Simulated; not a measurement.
**Run report: ZrPbO₃, single-point calculation (part 1 of 2)**

System: ZrPbO₃ (Pbam, 40 atoms in the cell).
Method: DFT PBE, scalar-relativistic, plane waves, PAW, no spin polarisation.

The structure derives from an entry of the Crystallography Open Database.

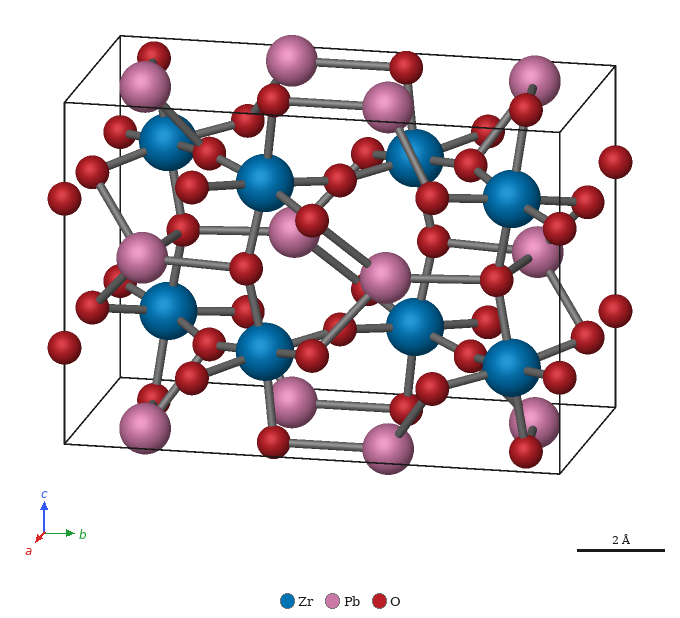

Fig. 1: The input geometry (ball-and-stick view of the cell of the calculation, seen slightly off an axis).

**The input**
```yaml
crystal:
  lattice:
    - [5.8884, 0.0, 0.0]
    - [0.0, 11.771, 0.0]
    - [0.0, 0.0, 8.226]
  atoms:
    - { symbol: Zr, position: [0.2423, 0.1242, 0.253] }
    - { symbol: Zr, position: [0.7577, 0.8758, 0.253] }
    - { symbol: Zr, position: [0.7423, 0.3758, 0.747] }
    - { symbol: Zr, position: [0.2577, 0.6242, 0.747] }
    - { symbol: Zr, position: [0.7577, 0.8758, 0.747] }
    - { symbol: Zr, position: [0.2423, 0.1242, 0.747] }
    - { symbol: Zr, position: [0.2577, 0.6242, 0.253] }
    - { symbol: Zr, position: [0.7423, 0.3758, 0.253] }
    - { symbol: Pb, position: [0.7085, 0.13, 0.0] }
    - { symbol: Pb, position: [0.2915, 0.87, 0.0] }
    - { symbol: Pb, position: [0.2085, 0.37, 0.0] }
    - { symbol: Pb, position: [0.7915, 0.63, 0.0] }
    - { symbol: Pb, position: [0.7117, 0.1246, 0.5] }
    - { symbol: Pb, position: [0.2883, 0.8754, 0.5] }
    - { symbol: Pb, position: [0.2117, 0.3754, 0.5] }
    - { symbol: Pb, position: [0.7883, 0.6246, 0.5] }
    - { symbol: O, position: [0.291, 0.1009, 0.0] }
    - { symbol: O, position: [0.709, 0.8991, 0.0] }
    - { symbol: O, position: [0.791, 0.3991, 0.0] }
    - { symbol: O, position: [0.209, 0.6009, 0.0] }
    - { symbol: O, position: [0.2761, 0.1585, 0.5] }
    - { symbol: O, position: [0.7239, 0.8415, 0.5] }
    - { symbol: O, position: [0.7761, 0.3415, 0.5] }
    - { symbol: O, position: [0.2239, 0.6585, 0.5] }
    - { symbol: O, position: [0.0284, 0.2606, 0.2207] }
    - { symbol: O, position: [0.9716, 0.7394, 0.2207] }
    - { symbol: O, position: [0.5284, 0.2394, 0.7793] }
    - { symbol: O, position: [0.4716, 0.7606, 0.7793] }
    - { symbol: O, position: [0.9716, 0.7394, 0.7793] }
    - { symbol: O, position: [0.0284, 0.2606, 0.7793] }
    - { symbol: O, position: [0.4716, 0.7606, 0.2207] }
    - { symbol: O, position: [0.5284, 0.2394, 0.2207] }
    - { symbol: O, position: [0.5, 0.0, 0.302] }
    - { symbol: O, position: [0.0, 0.5, 0.698] }
    - { symbol: O, position: [0.5, 0.0, 0.698] }
    - { symbol: O, position: [0.0, 0.5, 0.302] }
    - { symbol: O, position: [0.0, 0.0, 0.282] }
    - { symbol: O, position: [0.5, 0.5, 0.718] }
    - { symbol: O, position: [0.0, 0.0, 0.718] }
    - { symbol: O, position: [0.5, 0.5, 0.282] }
basis:
  ecutwfc: 420
kpoints:
  mp_grid: { grid: [4, 2, 2] }
hamiltonian:
  xc: pbe
scf:
  occupations: { method: gaussian, width: 0.1 }
output:
  forces: true
  stress: true
  eigenvalues: true
```

Run as:
```bash
dft run input.yaml --threads 8 --pin off --max-ram 22528MiB --backend cpu --events-out ev --progress --plain --runs-dir out
```

**What the program printed**
```
Engine: dft, aarch64-unknown-linux-gnu
Pseudopotentials: kind: paw
Pseudopotential: Zr, paw, valence charge 12, recommended cutoff 420 eV (normal), Zr.paw
Pseudopotential: Pb, paw, valence charge 14, recommended cutoff 420 eV (normal), Pb.paw
Pseudopotential: O, paw, valence charge 6, recommended cutoff 420 eV (normal), O.paw
Functional definition: PBE
  parameter kappa = 0.804
  parameter beta = 0.06672455060314922
  exchange = pbe_x(kappa = kappa, mu = beta*pi^2/3)
  correlation = pbe_c(beta = beta)
Crystal: 40 atoms, lattice volume = 570.163 Å³
Basis set: ecut = 420 eV, 11087 PW (Γ), exchange–correlation on 80×160×120 points (8 copies of the dense FFT grid, shifted against one another)
Bands: 216, of which v1, the nominal top of the filled ones, is band 176 counted from 1 (175 counted from 0)
Symmetry: 8 space group operations
Space group: Pbam (ITA 55), of the structure as read, at distance tolerance 8.3e-5 Å
k-points: 12 of 16
Non-local potential: Zr, projectors of the file, l = 0: 3, l = 1: 2, l = 2: 2, l = 3: 2
Non-local potential: Pb, projectors of the file, l = 0: 2, l = 1: 2, l = 2: 2, l = 3: 2
Non-local potential: O, projectors of the file, l = 0: 2, l = 1: 2, l = 2: 1
PAW form: soft (Blöchl's): semilocal exchange-correlation on the pseudo side does not see the compensation charge
PAW one-centre angular grid: Zr, 590 points (default); XC on 64 Gauss nodes
PAW one-centre angular grid: Pb, 590 points (default); XC on 64 Gauss nodes
PAW one-centre angular grid: O, 110 points (default); XC on 64 Gauss nodes
Initial density: superposition of atomic densities (neutral atoms: chi_scale 0, normalization atom), corrected by the library's trained network
Initial wavefunctions: pseudopotential atomic-orbital guess
Functional: x = pbe(κ = 0.804, μ = 0.2195149727645171), c = pbe(β = 0.06672455060314922)
SCF iter   1: F=—  HF=-142379.645510 eV  |F-HF|=—  |Δ(HF+E_count)|=         —  Δρ=2.65e-3  dr2=3.98e-2  ethr=1.77e-3  ⟨swp⟩=6.0  Hψ=10471  notcnv=0
preconditioner: auto → Resta (q_TF=auto, 2.518 Å⁻¹)  ε∞=4.2  [insulator: Δε(μ)=2.658 eV  Ē_g=15.849 eV  σ=0.100 eV  W_gap=1.00  n_scr=158 (ndim 8)  ℏωp=28.5 eV  f_vac=0.002  D(μ)=0.00/eV (n_scr^D=0)  ε∞_Penn≈4.2]
SCF iter   2: F=—  HF=-142379.643111 eV  |F-HF|=—  |Δ(HF+E_count)|=   2.40e-3  Δρ=9.73e-4  dr2=5.53e-3  ethr=1.13e-5  ⟨swp⟩=2.1  Hψ=4835  notcnv=0  defer=1
SCF iter   3: F=—  HF=-142379.643347 eV  |F-HF|=—  |Δ(HF+E_count)|=   2.35e-4  Δρ=3.11e-4  dr2=5.88e-4  ethr=1.57e-6  ⟨swp⟩=2.0  Hψ=3382  notcnv=0  defer=1
automatic band count: iteration 3 solves 204 bands in place of 216: the levels show a gap, and the empty bands left out lie too high to hold charge; the band table lists the bands solved (type scf.n_extra_bands for more)
SCF iter   4: F=—  HF=-142379.643425 eV  |F-HF|=—  |Δ(HF+E_count)|=   7.85e-5  Δρ=5.68e-5  dr2=1.77e-5  ethr=1.67e-7  ⟨swp⟩=2.0  Hψ=3455  notcnv=0  defer=1
SCF iter   5: F=—  HF=-142379.642439 eV  |F-HF|=—  |Δ(HF+E_count)|=   9.86e-4  Δρ=1.78e-5  dr2=1.48e-6  ethr=5.02e-9  ⟨swp⟩=2.0  Hψ=4248  notcnv=0  defer=1
SCF iter   6: F=-142379.642440 eV  HF=-142379.642440 eV  |F-HF|=4.89e-8  |Δ(HF+E_count)|=   8.84e-7  Δρ=4.11e-6  dr2=9.51e-8  ethr=2.84e-11  ⟨swp⟩=7.7  Hψ=12186  notcnv=0
SCF 1 converged in 6 iterations: F = -142379.642440 eV  dr2 = 9.51e-8
  greatest PAW one-centre occupation: 0.995 electrons in one spin orbital (limit 2), on the Zr atom at site 7 (counted from 0), in its partial waves of l = 0
```

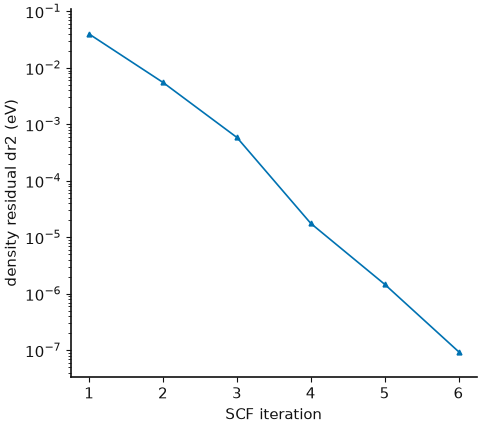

Fig. 2: Convergence of the self-consistent field: density residual dr2 against the SCF iteration. The residual falls at every step.

```
SCF converged after 6 iterations
Free energy (F): -142379.642440 eV
Harris-Foulkes:  -142379.642440 eV  (|F-HF|=4.89e-8)
Internal energy: -142379.642440 eV  (E = F + TS)
E sigma→0 (E₀):  -142379.642440 eV
Fermi energy:    11.308023 eV
--- Per-component energies (eV) ---
  E_band       = -949.695624
  E_kinetic    = 9187.514468
  E_local      = -20319.484641  (includes V_loc(G=0)·N_el)
  E_nonlocal   = 4556.785783
  E_hartree    = 7310.541243
  E_xc         = -4858.640686
  E_vxc        = -4880.782258  (∫ρ·V_xc dr)
  E_paw        = -110631.211774  (= ΣΔE_a)
  E_vpaw       = -4114.859850  (= ΣTr[D̂ρ^β])
  E_aug_tail   = 0.058943  (compensation charges beyond the density's cutoff)
  E_ewald      = -27625.205776
  E_smearing   = -0.000000  (= −TS)
  E_closure    = 0.000000  (closes the sum)
  Σ components = -142379.642440   (vs F -142379.642440, Δ=0.00e0)
--- Forces (eV/Å), atoms counted from 1 ---
  atom   1  Zr     0.02947970    -0.01752317    -0.07491534
  atom   2  Zr    -0.02947970     0.01752317    -0.07491534
  atom   3  Zr     0.02947970     0.01752317     0.07491534
  atom   4  Zr    -0.02947970    -0.01752317     0.07491534
  atom   5  Zr    -0.02947970     0.01752317     0.07491534
  atom   6  Zr     0.02947970    -0.01752317     0.07491534
  atom   7  Zr    -0.02947970    -0.01752317    -0.07491534
  atom   8  Zr     0.02947970     0.01752317    -0.07491534
  atom   9  Pb    -0.05735356     0.14776609     0.00000000
  atom  10  Pb     0.05735356    -0.14776609     0.00000000
  atom  11  Pb    -0.05735356    -0.14776609     0.00000000
  atom  12  Pb     0.05735356     0.14776609     0.00000000
  atom  13  Pb    -0.07604227    -0.11684658     0.00000000
  atom  14  Pb     0.07604227     0.11684658     0.00000000
  atom  15  Pb    -0.07604227     0.11684658     0.00000000
  atom  16  Pb     0.07604227    -0.11684658     0.00000000
  atom  17  O      0.08147678    -0.32506890     0.00000000
  atom  18  O     -0.08147678     0.32506890     0.00000000
  atom  19  O      0.08147678     0.32506890     0.00000000
  atom  20  O     -0.08147678    -0.32506890     0.00000000
  atom  21  O     -0.09826301     0.10551805     0.00000000
  atom  22  O      0.09826301    -0.10551805     0.00000000
  atom  23  O     -0.09826301    -0.10551805     0.00000000
  atom  24  O      0.09826301     0.10551805     0.00000000
  atom  25  O      0.08068924    -0.01149328    -0.06632942
  atom  26  O     -0.08068924     0.01149328    -0.06632942
  atom  27  O      0.08068924     0.01149328     0.06632942
  atom  28  O     -0.08068924    -0.01149328     0.06632942
  atom  29  O     -0.08068924     0.01149328     0.06632942
  atom  30  O      0.08068924    -0.01149328     0.06632942
  atom  31  O     -0.08068924    -0.01149328    -0.06632942
  atom  32  O      0.08068924     0.01149328    -0.06632942
  atom  33  O      0.00000000     0.00000000    -0.35651550
  atom  34  O      0.00000000     0.00000000     0.35651550
  atom  35  O      0.00000000     0.00000000     0.35651550
  atom  36  O      0.00000000     0.00000000    -0.35651550
  atom  37  O      0.00000000     0.00000000    -0.16567320
  atom  38  O      0.00000000    -0.00000000     0.16567320
  atom  39  O      0.00000000     0.00000000     0.16567320
  atom  40  O      0.00000000    -0.00000000    -0.16567320
  max |Σ_I F_I| component: 6.94e-17 eV/Å
--- Stress (GPa, compression-positive) ---
        3.614690       0.000000       0.000000
        0.000000       4.237974       0.000000
        0.000000       0.000000       3.533952
  P = ⅓ Tr σ = 3.7955 GPa (37.955 kbar)
--- Band table (eV; the first three rows and the last of 12) ---
  k-point 0: bands = ["-37.6258", "-37.6228", "-37.6223", "-37.6220", "-37.6193", "-37.6189", "-37.6185", "-37.6155", "-16.0234", "-16.0131", "-16.0124", "-16.0046", "-15.9967", "-15.9891", "-15.9891", "-15.9787", "-15.8894", "-15.8815", "-15.8797", "-15.8757", "-15.8757", "-15.8719", "-15.8664", "-15.8661", "-15.7609", "-15.7606", "-15.7549", "-15.7543", "-15.7537", "-15.7516", "-15.7486", "-15.7455", "-7.3489", "-7.0556", "-7.0491", "-7.0437", "-7.0290", "-6.8323", "-6.7925", "-6.7796",
      "-6.6571", "-6.5159", "-6.5100", "-6.4867", "-6.4781", "-6.4458", "-6.4029", "-6.3881", "-6.2705", "-6.1781", "-6.1764", "-6.1743", "-6.1683", "-6.1615", "-5.9946", "-5.8793", "-5.6104", "-5.6039", "-5.6012", "-5.5948", "-5.5937", "-5.5784", "-5.5682", "-5.5592", "-5.5401", "-5.5347", "-5.5092", "-5.4607", "-5.4605", "-5.4588", "-5.4490", "-5.4363", "-5.4271", "-5.4255", "-5.4220", "-5.4121", "-5.4065", "-5.3999", "-5.3653", "-5.3327",
      "-5.3325", "-5.3095", "-5.2851", "-5.2561", "-5.2378", "-5.2302", "-5.2050", "-5.1974", "-5.1884", "-5.1811", "-5.1703", "-5.1186", "-5.0294", "-4.9565", "-4.9546", "-4.8739", "2.4862", "2.8183", "2.8744", "3.0086", "3.0644", "3.1088", "3.4809", "3.9445", "5.1137", "5.2398", "5.3975", "5.6956", "5.7300", "5.7860", "5.7970", "5.8416", "5.8789", "5.9138", "6.0740", "6.0936", "6.2208", "6.3357", "6.4108", "6.6591",
      "6.6836", "6.7623", "6.8191", "6.9756", "6.9810", "6.9814", "6.9932", "7.0258", "7.0477", "7.0805", "7.1324", "7.1672", "7.2191", "7.3489", "7.4573", "7.4670", "7.5101", "7.5129", "7.5455", "7.5894", "7.6914", "7.8088", "7.8179", "7.8844", "8.0027", "8.0556", "8.0934", "8.2840", "8.5377", "8.5521", "8.5995", "8.6060", "8.6456", "8.6785", "8.7023", "8.7296", "8.7973", "8.8183", "8.8672", "8.8877",
      "8.8989", "8.9196", "8.9543", "9.0292", "9.0402", "9.0413", "9.0665", "9.1397", "9.2422", "9.2733", "9.3811", "9.3906", "9.3942", "9.4755", "9.5699", "9.9674", "12.6468", "13.3984", "13.4032", "13.4622", "13.7199", "13.9181", "14.0085", "14.1729", "14.2081", "14.2250", "14.3704", "14.4065", "14.4134", "14.4356", "14.4453", "14.6013", "14.6651", "14.6958", "14.7610", "14.7876", "14.8808", "15.1535", "15.1725", "15.2182",
      "15.2685", "15.2937", "15.3476", "15.3884"]
```

Timing: the PBE single point behind this (40 atoms in its input) took 15 s of wall time on 8 threads of Arm Neoverse V1, with a peak memory of 5 GiB. The host was shared, and the program was a development build.
